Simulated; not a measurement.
# MnPt₃: spin-wave dispersion

MnPt₃, cubic, space group Pm3̄m (No. 221), a = 3.900 Å. Magnons computed with PBEsol, from exchange couplings between the atomic moments.

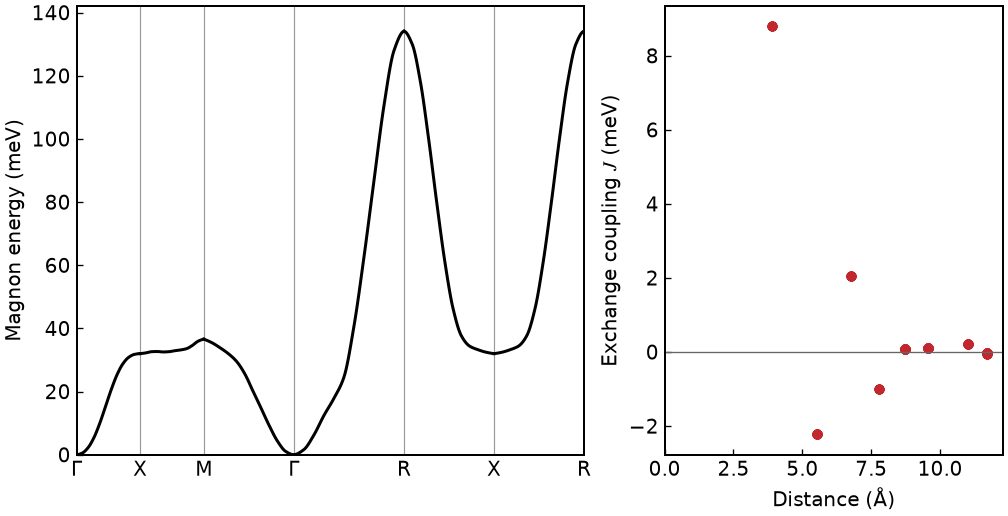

The order computed is ferromagnetic, with moments of 3.72 μB on Mn. Of the magnetic orders that were compared for this material it has the lowest energy; the real crystal may still order differently. The one branch reaches up to 134.1 meV, at R. From Γ towards X the energy starts as the square of the wavevector, as it should in a ferromagnet. The right-hand panel shows the strongest couplings. The largest, 8.8 meV between Mn atoms 3.90 Å apart, favours parallel moments. Energies are minus the sum of J e·e′ over all pairs, each counted twice, with unit vectors e. The energy of a magnon is set by couplings divided by the moment that turns. Here that is 4.2 μB an atom, more than the 3.7 μB inside the region counted as the atom: part of the spin density lies outside it. The calculation is adiabatic: no gap from magnetic anisotropy, and no damping, which in a metal can wash out the upper branches.

Cost of the run (SCF, exchange couplings and bands, from a saved state, PBEsol, spin-polarised, MnPt3, 4 atoms, k-mesh 10×10×10, cutoff 420 eV): 81 s of wall time on 4 threads of Intel Xeon 6975P-C (Granite Rapids), shared host. The earlier runs whose files it reads are not counted.
